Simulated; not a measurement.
# Bands, cutoff and cost in G0W0 for WO3 (P4/ncc)

Wanted: a G0W0 gap for WO3 (P4/ncc) that is converged in bands and cutoff, or an estimate of the limit.

Program: an electronic-structure code. Level of theory: G0W0 on PBEsol, plane waves, PAW. Results are calculated unless marked as measured.

**1. The starting structure**

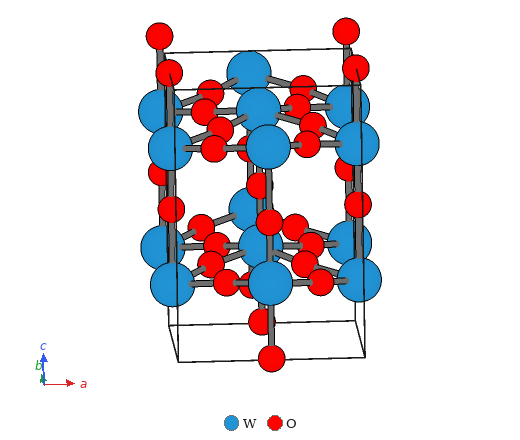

The starting structure, seen slightly off an axis (tungsten blue, oxygen red). 1×2×1 cells are drawn. Some periodic images of atoms are drawn too.

Geometry: measured cell, ions relaxed with PBEsol. The runs that relaxed it are not among those shown. Spin-orbit coupling is left out unless a step names it. The default PAW set here is soft_2. Its files were made with PBE.

**2. 166 empty bands, screening to 48 eV**

G0W0 replaces the xc potential by the self-energy, built once from these orbitals. Only a window of levels is corrected, while the sums run over the empty bands that the input names.

File input.yaml:

```yaml
crystal:
  lattice:
    - [5.2885, 0.0, 0.0]
    - [0.0, 5.2885, 0.0]
    - [0.0, 0.0, 7.8626]
  atoms:
    - { symbol: W, position: [0.5, 0.0, 0.282010895] }
    - { symbol: W, position: [0.0, 0.5, 0.217989105] }
    - { symbol: W, position: [0.0, 0.5, 0.717989105] }
    - { symbol: W, position: [0.5, 0.0, 0.782010895] }
    - { symbol: O, position: [0.2211397811, 0.7788602189, 0.25] }
    - { symbol: O, position: [0.7211397811, 0.7211397811, 0.25] }
    - { symbol: O, position: [0.7788602189, 0.2211397811, 0.25] }
    - { symbol: O, position: [0.2788602189, 0.2788602189, 0.25] }
    - { symbol: O, position: [0.2788602189, 0.7211397811, 0.75] }
    - { symbol: O, position: [0.7788602189, 0.7788602189, 0.75] }
    - { symbol: O, position: [0.7211397811, 0.2788602189, 0.75] }
    - { symbol: O, position: [0.2211397811, 0.2211397811, 0.75] }
    - { symbol: O, position: [0.5, 0.0, 0.0052932372] }
    - { symbol: O, position: [0.0, 0.5, 0.4947067628] }
    - { symbol: O, position: [0.0, 0.5, 0.9947067628] }
    - { symbol: O, position: [0.5, 0.0, 0.5052932372] }
kpoints:
  mp_grid: { grid: [4, 4, 2] }
hamiltonian:
  xc: pbesol
scf:
  occupations: { method: fixed }
gw:
  n_empty_bands: 166
  ecut_chi: 48
  qp_bands: [v4, c4]
  qp_kpoints: band_edges
  screening: { model: contour_deformation }
```

On the command line:

```
$ dft run input.yaml --threads 3 --pin off --max-ram 92160MiB --backend cuda --events-out ev --progress --plain --runs-dir out --devices 1 --max-vram 13GiB  # rebuilt from the run's record
```

Numbers of over 12 decimals in the logs are rounded to 6 here.

Log:

```text
GPUs: using 1 of 1 available (devices: 1).
Engine: dft, x86_64-unknown-linux-gnu
Pseudopotentials: kind: paw
Pseudopotential: W, paw, valence charge 14, recommended cutoff 420 eV (normal), W.paw
Pseudopotential: O, paw, valence charge 6, recommended cutoff 420 eV (normal), O.paw
Functional definition: PBEsol
  exchange = pbesol_x
  correlation = pbesol_c
device memory: the entry about to start is reckoned to put 4.3 GiB on a device that reports 47.2 GiB free (of which the cap on the GPU budget leaves the run 13.0 GiB)
GPU FFT provider: cuFFT
GPU libraries: cuBLAS 13.8.2, cuFFT 12.4.0, cuSOLVER 12.3.4
Crystal: 16 atoms, lattice volume = 219.903 Å³
Basis set: ecut = 420 eV, 4291 PW (Γ)
Bands: 80, of which v1, the nominal top of the filled ones, is band 64 counted from 1 (63 counted from 0)
Symmetry: 16 space group operations
Space group: P4/ncc (ITA 130), of the structure as read, at distance tolerance 6.0e-5 Å
k-points: 12 of 32
Non-local potential: W, projectors of the file, l = 0: 3, l = 1: 2, l = 2: 2, l = 3: 1
Non-local potential: O, projectors of the file, l = 0: 2, l = 1: 2, l = 2: 1
PAW form: soft (Blöchl's): semilocal exchange-correlation on the pseudo side does not see the compensation charge
PAW frozen core: W, regenerated for the run's functional, and the local potential with it (the file was generated under x = pbe(κ = 0.804, μ = 0.219515), c = pbe(β = 0.066725))
PAW frozen core: O, regenerated for the run's functional, and the local potential with it (the file was generated under x = pbe(κ = 0.804, μ = 0.219515), c = pbe(β = 0.066725))
PAW one-centre angular grid: W, 590 points (default); XC on 64 Gauss nodes
PAW one-centre angular grid: O, 110 points (default); XC on 64 Gauss nodes
Initial density: superposition of atomic densities (neutral atoms: chi_scale 0, normalization atom), corrected by the library's trained network
Initial wavefunctions: pseudopotential atomic-orbital guess
GPU buffer pool allocated for 69984 grid points (all kernels)
GPU transforms: local potential and band sums: pruned to the plane-wave sphere, on 36×36×54
Functional: x = pbesol(κ = 0.804, μ = 0.123457), c = pbesol(β = 0.046)
SCF iter   1: F=—  HF=-47760.959661 eV  |F-HF|=—  |Δ(HF+E_count)|=         —  Δρ=1.71e-2  dr2=5.64e-1  ethr=1.77e-3  ⟨swp⟩=4.8  Hψ=3300  notcnv=0  defer=154
preconditioner: auto → Resta (q_TF=auto, 2.493 Å⁻¹)  ε∞=5.8  [insulator: Δε(μ)=0.588 eV  Ē_g=11.257 eV  n_scr=50 (ndim 8)  ℏωp=24.5 eV  f_vac=0.187  ε∞_Penn≈5.8]
SCF iter   2: F=—  HF=-47760.851412 eV  |F-HF|=—  |Δ(HF+E_count)|=   1.08e-1  Δρ=5.65e-3  dr2=6.57e-2  ethr=4.40e-4  ⟨swp⟩=2.0  Hψ=1571  notcnv=0  defer=159
SCF iter   3: F=—  HF=-47760.839125 eV  |F-HF|=—  |Δ(HF+E_count)|=   1.23e-2  Δρ=1.52e-3  dr2=3.08e-3  ethr=5.13e-5  ⟨swp⟩=2.0  Hψ=1301  notcnv=0  defer=162
SCF iter   4: F=—  HF=-47760.839439 eV  |F-HF|=—  |Δ(HF+E_count)|=   3.14e-4  Δρ=6.92e-4  dr2=9.54e-4  ethr=2.41e-6  ⟨swp⟩=2.0  Hψ=1635  notcnv=0  defer=164
SCF iter   5: F=—  HF=-47760.839279 eV  |F-HF|=—  |Δ(HF+E_count)|=   1.60e-4  Δρ=1.67e-4  dr2=4.27e-5  ethr=7.46e-7  ⟨swp⟩=2.0  Hψ=1335  notcnv=0  defer=135
SCF iter   6: F=—  HF=-47760.839300 eV  |F-HF|=—  |Δ(HF+E_count)|=   2.12e-5  Δρ=4.07e-5  dr2=5.90e-6  ethr=3.34e-8  ⟨swp⟩=2.5  Hψ=1691  notcnv=0  defer=121
SCF iter   7: F=—  HF=-47760.839300 eV  |F-HF|=—  |Δ(HF+E_count)|=   3.19e-7  Δρ=1.39e-5  dr2=7.57e-7  ethr=4.61e-9  ⟨swp⟩=2.0  Hψ=1025  notcnv=0  defer=121
SCF iter   8: F=-47760.839301 eV  HF=-47760.839301 eV  |F-HF|=7.39e-8  |Δ(HF+E_count)|=   7.76e-7  Δρ=3.08e-6  dr2=3.60e-8  ethr=7.81e-11  ⟨swp⟩=11.2  Hψ=3529  notcnv=0
SCF 1 converged in 8 iterations: F = -47760.839301 eV  dr2 = 3.60e-8
  greatest PAW one-centre occupation: 1.000 electrons in one spin orbital (limit 2), on the W atom at site 2 (counted from 0), in its partial waves of l = 0
device memory: the entry about to start is reckoned to put 5.4 GiB (of the 5.4 GiB reckoned in all, the device holds 0.1 GiB already) on a device that reports 50.6 GiB free (of which the cap on the GPU budget leaves the run 12.9 GiB)
NSCF: frozen V_eff on 12 k-points
the band table was solved once the SCF had ended and its energy, with any forces and stress, was formed, with the checks that follow a solve (3625 applications of the Hamiltonian). They found nothing against the state; the energy, forces and stress were not computed again (output.eigenvalues in the input reference)
device memory: the entry about to start is reckoned to put 4.4 GiB on a device that reports 50.7 GiB free (of which the cap on the GPU budget leaves the run 13.0 GiB)
NSCF: frozen V_eff on 12 k-points
G₀W₀ screening: q 1/12
[... further progress lines ...]
SCF converged after 8 iterations
Free energy (F): -47760.839301 eV
Harris-Foulkes:  -47760.839301 eV  (|F-HF|=7.39e-8)
Internal energy: -47760.839301 eV  (E = F + TS)
E sigma→0 (E₀):  -47760.839301 eV
Fermi energy:    5.933745 eV
--- Per-component energies (eV) ---
  E_band       = -1402.554363
  E_kinetic    = 3873.501525
  E_local      = -10776.586605  (includes V_loc(G=0)·N_el)
  E_nonlocal   = 580.635689
  E_hartree    = 3953.057427
  E_xc         = -1919.904868
  E_vxc        = -2055.426973  (∫ρ·V_xc dr)
  E_paw        = -35568.188353  (= ΣΔE_a)
  E_vpaw       = -930.827699  (= ΣTr[D̂ρ^β])
  E_aug_tail   = 0.029378  (compensation charges beyond the density's cutoff)
  E_ewald      = -7904.694119
  E_core_change = 1.310624  (= ΣΔE_core)
  E_smearing   = -0.000000  (= −TS)
  E_closure    = -0.000000  (closes the sum)
  Σ components = -47760.839301   (vs F -47760.839301, Δ=0.00e0)
--- Band table (eV; the first three rows and the last of 12) ---
  k-point 0: bands = [... 60 lower, 5.8121, 5.8121, 5.9329, 5.9331, 6.7668, 6.7752, 7.6432, 7.6432, ... 12 higher]
  k-point 1: bands = [... 60 lower, 5.2187, 5.2187, 5.9337, 5.9337, 6.7711, 6.7711, 8.8628, 8.8628, ... 12 higher]
  k-point 2: bands = [... 60 lower, 5.6753, 5.7465, 5.7512, 5.7606, 7.8971, 7.9385, 8.1520, 8.3249, ... 12 higher]
  k-point 11: bands = [... 60 lower, 5.1955, 5.1955, 5.1955, 5.1955, 8.9389, 8.9389, 8.9389, 8.9389, ... 12 higher]
--- G₀W₀: contour deformation, 7 samples at zero and on the imaginary axis and 1 off it, 32 q-points, 166 empty bands' worth ---
  eigenvalues of the whole cell's RPA ε∞ on this k-mesh (on a slab, of 1 + 4πα/V) = 5.0561, 9.2279, 9.2279; static W/v taken at q = 0 is 0.136536
  bands read: the sum over 230 bands ends inside a degenerate multiplet in 2 slots, whose members it reads at an even weight; the widest, k=5: bands 229 to 232 (counted from 1) at 2/4 each
  gw.qp_kpoints: band_edges: 11 of 12 stored k-points solved, in 1 pass; an edge of the gap read off the rows below is read off those points alone
    valence top: of the k-points left out ik 9 came nearest to being solved in a further pass, in band 63 (counted from 1, as in the quasiparticle table): it holds the edge there only if its correction is more favourable than any solved in that band by at least 0.741 eV; those differ by 0.114 eV
    conduction bottom: of the k-points left out ik 9 came nearest to being solved in a further pass, in band 65 (counted from 1, as in the quasiparticle table): it holds the edge there only if its correction is more favourable than any solved in that band by at least 2.420 eV; those differ by 0.146 eV
    ik  band        ε_KS         Σx   Σc(E_QP)       V_xc       Z   E_QP_lin       E_QP  E_QP is
     0    61      5.8121   -26.0676     4.8997   -21.2005  0.7115     5.8447     5.8447  root
     0    62      5.8121   -26.0676     4.8997   -21.2005  0.7115     5.8447     5.8447  root
     0    63      5.9329   -26.1670     5.0577   -21.1747  0.7094     5.9982     5.9983  root
     0    64      5.9331   -26.1537     5.0546   -21.1636  0.7096     5.9976     5.9978  root
     0    65      6.7668   -15.5923    -3.5896   -20.3319  0.7800     7.9490     7.9169  root
     0    66      6.7752   -15.5437    -3.6115   -20.3052  0.7800     7.9575     7.9252  root
     0    67      7.6432   -15.7636    -3.4366   -20.4070  0.7698     8.8889     8.8500  root
     0    68      7.6432   -15.7636    -3.4366   -20.4070  0.7698     8.8889     8.8500  root
     1    61      5.2187   -25.5336     4.9930   -20.5096  0.7030     5.1877     5.1878  root
     1    62      5.2187   -25.5336     4.9930   -20.5096  0.7030     5.1877     5.1878  root
     1    63      5.9337   -26.1663     5.0601   -21.1712  0.7094     5.9985     5.9987  root
     1    64      5.9337   -26.1663     5.0601   -21.1712  0.7094     5.9985     5.9987  root
     1    65      6.7711   -15.5687    -3.6011   -20.3199  0.7800     7.9535     7.9213  root
     1    66      6.7711   -15.5687    -3.6011   -20.3199  0.7800     7.9535     7.9213  root
     1    67      8.8628   -16.6098    -3.6514   -21.5399  0.7520    10.1951    10.1414  root
     1    68      8.8628   -16.6098    -3.6514   -21.5399  0.7520    10.1951    10.1414  root
     2    61      5.6753   -26.0308     4.9843   -21.0520  0.7094     5.6808     5.6808  root
     2    62      5.7465   -26.0069     5.0522   -21.0001  0.7078     5.7918     5.7919  root
     2    63      5.7512   -26.0275     5.0363   -21.0380  0.7081     5.7979     5.7980  root
     2    64      5.7606   -26.1130     4.9585   -21.1756  0.7104     5.7817     5.7817  root
     2    65      7.8971   -16.5267    -3.3536   -21.0297  0.7605     9.0828     9.0465  root
     2    66      7.9385   -16.5581    -3.3593   -21.0614  0.7595     9.1188     9.0824  root
     2    67      8.1520   -16.1014    -3.4893   -20.8102  0.7633     9.4146     9.3715  root
     2    68      8.3249   -16.3253    -3.4290   -20.9647  0.7589     9.5787     9.5352  root
[...]
11    61      5.1955   -25.6337     5.0584   -20.5269  0.7029     5.1471     5.1472  root
    11    62      5.1955   -25.6337     5.0584   -20.5269  0.7029     5.1471     5.1472  root
    11    63      5.1955   -25.6337     5.0584   -20.5269  0.7029     5.1471     5.1472  root
    11    64      5.1955   -25.6337     5.0584   -20.5269  0.7029     5.1471     5.1472  root
    11    65      8.9389   -16.6378    -3.7075   -21.6350  0.7504    10.2844    10.2285  root
    11    66      8.9389   -16.6378    -3.7075   -21.6350  0.7504    10.2844    10.2285  root
    11    67      8.9389   -16.6378    -3.7075   -21.6350  0.7504    10.2844    10.2285  root
    11    68      8.9389   -16.6378    -3.7075   -21.6350  0.7504    10.2844    10.2285  root
```

The job ended after 21 s (1 × NVIDIA H100 80GB HBM3 (shared by 6 runs) with 3 threads of AMD EPYC 7R13 (Zen 3), shared host; peak memory 1.4 GiB; 28 s of CPU time).

Numbers from this step:

```
bands summed                                 : 230
RPA ε∞ on this mesh (eigenvalues)            : 5.056, 9.228, 9.228
plane waves in the screening matrix          : 153
q-points in the mesh                         : 32
G0W0 gap on the mesh                         : 1.918 eV
k of the valence top                         : 0, 0, -0.5
k of the conduction bottom                   : 0, 0, 0
starting gap on the mesh                     : 0.8331 eV
Z at the valence top                         : 0.7094
Z at the conduction bottom                   : 0.7800
least direct G0W0 gap on the computed points : 1.919 eV
```

The gap on the mesh goes from 0.83 eV to 1.92 eV, a correction of +1.09 eV. Between the two edge states, bare exchange in place of the xc potential would open the gap by 9.73 eV, and correlation takes back 8.65 eV.

**3. 469 empty bands, screening to 96 eV**

Another rung: the empty bands reach about as high as the screening cutoff, so the two stay in balance.

input.yaml, as its differences from that of step 2:

```diff
@@ -29,4 +29,4 @@
 gw:
-  n_empty_bands: 166
-  ecut_chi: 48
+  n_empty_bands: 469
+  ecut_chi: 96
   qp_bands: [v4, c4]
```

Log:

```text
GPUs: using 1 of 1 available (devices: 1).
[...]
GPU FFT provider: cuFFT
GPU libraries: cuBLAS 13.8.2, cuFFT 12.4.0, cuSOLVER 12.3.4
Crystal: 16 atoms, lattice volume = 219.903 Å³
Basis set: ecut = 420 eV, 4291 PW (Γ)
Bands: 80, of which v1, the nominal top of the filled ones, is band 64 counted from 1 (63 counted from 0)
Symmetry: 16 space group operations
[...]
k-points: 12 of 32
[...]
GPU buffer pool allocated for 69984 grid points (all kernels)
[...]
SCF iter   1: F=—  HF=-47760.959661 eV  |F-HF|=—  |Δ(HF+E_count)|=         —  Δρ=1.71e-2  dr2=5.64e-1  ethr=1.77e-3  ⟨swp⟩=4.8  Hψ=3300  notcnv=0  defer=154
[...]
SCF iter   8: F=-47760.839301 eV  HF=-47760.839301 eV  |F-HF|=7.39e-8  |Δ(HF+E_count)|=   7.76e-7  Δρ=3.08e-6  dr2=3.60e-8  ethr=7.81e-11  ⟨swp⟩=11.2  Hψ=3529  notcnv=0
SCF 1 converged in 8 iterations: F = -47760.839301 eV  dr2 = 3.60e-8
[...]
NSCF: frozen V_eff on 12 k-points
[...]
G₀W₀ screening: q 1/12
[... further progress lines ...]
SCF converged after 8 iterations
Free energy (F): -47760.839301 eV
[...]
Internal energy: -47760.839301 eV  (E = F + TS)
E sigma→0 (E₀):  -47760.839301 eV
Fermi energy:    5.933745 eV
[...]
--- Band table (eV; the first three rows and the last of 12) ---
  k-point 0: bands = [... 60 lower, 5.8121, 5.8121, 5.9329, 5.9331, 6.7668, 6.7752, 7.6432, 7.6432, ... 12 higher]
  k-point 1: bands = [... 60 lower, 5.2187, 5.2187, 5.9337, 5.9337, 6.7711, 6.7711, 8.8628, 8.8628, ... 12 higher]
  k-point 2: bands = [... 60 lower, 5.6753, 5.7465, 5.7512, 5.7606, 7.8971, 7.9385, 8.1520, 8.3249, ... 12 higher]
  k-point 11: bands = [... 60 lower, 5.1955, 5.1955, 5.1955, 5.1955, 8.9389, 8.9389, 8.9389, 8.9389, ... 12 higher]
[...]
0    61      5.8121   -26.0676     4.7094   -21.2005  0.7024     5.6537     5.6544  root
     0    62      5.8121   -26.0676     4.7094   -21.2005  0.7024     5.6537     5.6544  root
     0    63      5.9329   -26.1670     4.8752   -21.1747  0.6990     5.8154     5.8158  root
     0    64      5.9331   -26.1537     4.8720   -21.1636  0.6992     5.8147     5.8151  root
     0    65      6.7668   -15.5923    -3.9729   -20.3319  0.7745     7.5489     7.5336  root
     0    66      6.7752   -15.5437    -3.9949   -20.3052  0.7745     7.5572     7.5418  root
     0    67      7.6432   -15.7636    -3.7604   -20.4070  0.7636     8.5446     8.5263  root
     0    68      7.6432   -15.7636    -3.7604   -20.4070  0.7636     8.5446     8.5263  root
[...]
11    65      8.9389   -16.6378    -4.0289   -21.6350  0.7431     9.9348     9.9072  root
    11    66      8.9389   -16.6378    -4.0289   -21.6350  0.7431     9.9348     9.9072  root
    11    67      8.9389   -16.6378    -4.0289   -21.6350  0.7431     9.9348     9.9072  root
    11    68      8.9389   -16.6378    -4.0289   -21.6350  0.7431     9.9348     9.9072  root
```

It took 39 s on 1 × NVIDIA H100 80GB HBM3 (shared by 6 runs) with 3 threads; peak memory 2 GiB.

This step gave:

```
bands summed                                 : 533
RPA ε∞ on this mesh (eigenvalues)            : 5.030, 9.183, 9.183
plane waves in the screening matrix          : 485
q-points in the mesh                         : 32
G0W0 gap on the mesh                         : 1.717 eV
k of the valence top                         : 0, 0, -0.5
k of the conduction bottom                   : 0, 0, 0
starting gap on the mesh                     : 0.8331 eV
Z at the valence top                         : 0.6990
Z at the conduction bottom                   : 0.7745
least direct G0W0 gap on the computed points : 1.718 eV
```

Against the run with 4×4×2 mesh, 166 empty bands, screening to 48 eV, the gap moves by −0.20 eV.

**4. 1010 empty bands, screening to 160 eV**

input.yaml, as its differences from that of step 3:

```diff
@@ -29,4 +29,4 @@
 gw:
-  n_empty_bands: 469
-  ecut_chi: 96
+  n_empty_bands: 1010
+  ecut_chi: 160.0
   qp_bands: [v4, c4]
```

Log:

```text
GPUs: using 1 of 1 available (devices: 1).
[...]
GPU FFT provider: cuFFT
GPU libraries: cuBLAS 13.8.2, cuFFT 12.4.0, cuSOLVER 12.3.4
Crystal: 16 atoms, lattice volume = 219.903 Å³
Basis set: ecut = 420 eV, 4291 PW (Γ)
Bands: 80, of which v1, the nominal top of the filled ones, is band 64 counted from 1 (63 counted from 0)
Symmetry: 16 space group operations
[...]
k-points: 12 of 32
[...]
0    68      7.6432   -15.7636    -3.9700   -20.4070  0.7601     8.3278     8.3167  root
[...]
11    65      8.9389   -16.6378    -4.2625   -21.6350  0.7388     9.6903     9.6736  root
    11    66      8.9389   -16.6378    -4.2625   -21.6350  0.7388     9.6903     9.6736  root
    11    67      8.9389   -16.6378    -4.2625   -21.6350  0.7388     9.6903     9.6736  root
    11    68      8.9389   -16.6378    -4.2625   -21.6350  0.7388     9.6903     9.6736  root
[key lines of the parts left out:]
SCF converged after 8 iterations
Free energy (F): -47760.839301 eV
Fermi energy:    5.933745 eV
```

Elapsed: 1.9 min, on 1 × NVIDIA H100 80GB HBM3 (shared by 6 runs) with 3 threads; peak memory 4.3 GiB; 3.1 min of CPU time.

This step gave:

```
bands summed                                 : 1074
RPA ε∞ on this mesh (eigenvalues)            : 4.972, 9.122, 9.122
plane waves in the screening matrix          : 1025
G0W0 gap on the mesh                         : 1.750 eV
k of the valence top                         : 0, 0, -0.5
k of the conduction bottom                   : 0, 0, 0
starting gap on the mesh                     : 0.8331 eV
least direct G0W0 gap on the computed points : 1.751 eV
```

Against the run with 4×4×2 mesh, 469 empty bands, screening to 96 eV, the gap moves by +0.03 eV.

(Part 1 of 2 ends here.)

[Paths, hosts, dates, memory and timing lines, banners, echoed tables and standing remarks are left out of the program output.]

[Logs are printed without paths, hosts, clocks, repeated set-up lines and the standing remarks that a program may print on its own settings, such as how far it seeks lower states.]

[Runs of the session that timed out or met a known fault of the program may be left out.]

[Cells called generated may have been cut or substituted from an entry of the Crystallography Open Database or the Materials Project.]

[Hosts, paths, dates, database ids (printed as entryN), source tags and the programs' standing remarks are cut or masked in the printed files.]
